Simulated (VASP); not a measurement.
# Band structure of SnSe, by element

SnSe (space group Pnma, No. 62), a = 11.345 Å, b = 4.013 Å and c = 4.572 Å. Calculated in VASP with the r²SCAN functional (2 × 6 × 5 k-points). The size of the dots shows how much of each state lies on each element, as shares of the weight projected on atoms.

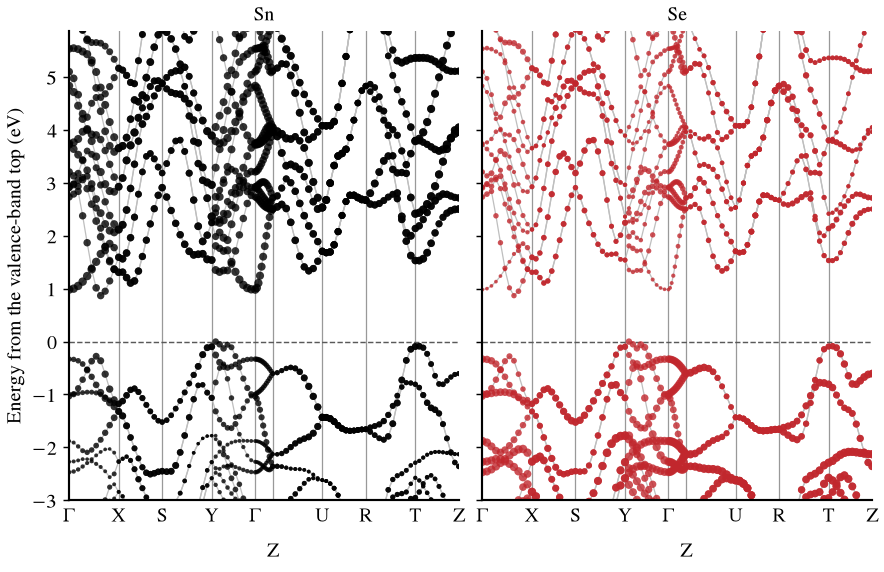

At the valence-band top, between Y and Γ (about 9 % of the way from Y), 51 % of the weight lies on Sn and 49 % on Se. At the conduction-band bottom, between X and Γ (about 36 % of the way from X), 65 % of the weight lies on Sn and 35 % on Se. Along this path the valence-band top lies between Y and Γ (about 9 % of the way from Y) and the conduction-band bottom between X and Γ (about 36 % of the way from X). That makes an indirect gap of 0.87 eV. Vertical transitions start at 1.23 eV, between X and Γ (about 36 % of the way from X). The run leaves out spin–orbit coupling, which for Sn splits and shifts bands noticeably.

Measured cost: 2.7 min on 8 MPI ranks of Intel Xeon 6975P-C (Granite Rapids), shared host (VASP, SCF and bands, r2SCAN, SnSe, 8 atoms, k-mesh 2×6×5, cutoff 400 eV).
